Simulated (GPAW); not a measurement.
# Counting the atoms in a cell of CuCl

Nantokite (CuCl) (space group F4̄3m, No. 216), with a = 5.430 Å. This is the relaxed structure, by PBE in GPAW.

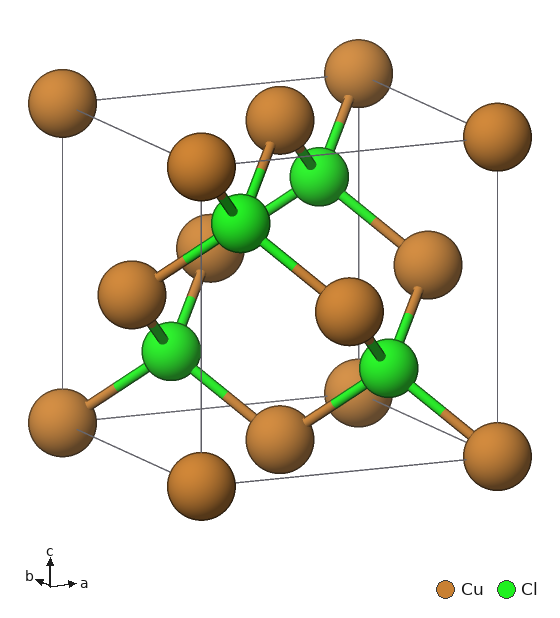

The picture shows more atoms than one cell owns: a corner is shared by eight cells, an edge by four and a face by two. That gives:

| element | place | drawn | share of each | atoms |
| --- | --- | --- | --- | --- |
| Cu | at a corner | 8 | 1/8 | 1 |
| Cu | on a face | 6 | 1/2 | 3 |
| Cl | inside | 4 | 1 | 4 |

So the cell holds 4 Cu and 4 Cl, which is four formula units of CuCl.

Its volume is 160.14 Å³ and the atoms in it weigh 395.98 u, so the density is 395.98 × 1.6605 / 160.14 = 4.11 g/cm³.

The run (GPAW, relaxation, PBE, CuCl, 2 atoms, k-mesh 9×9×9, cutoff 700 eV) took 59 s on 3 MPI ranks of Intel Xeon at 2.80GHz (Skylake/Cascade Lake), shared host.
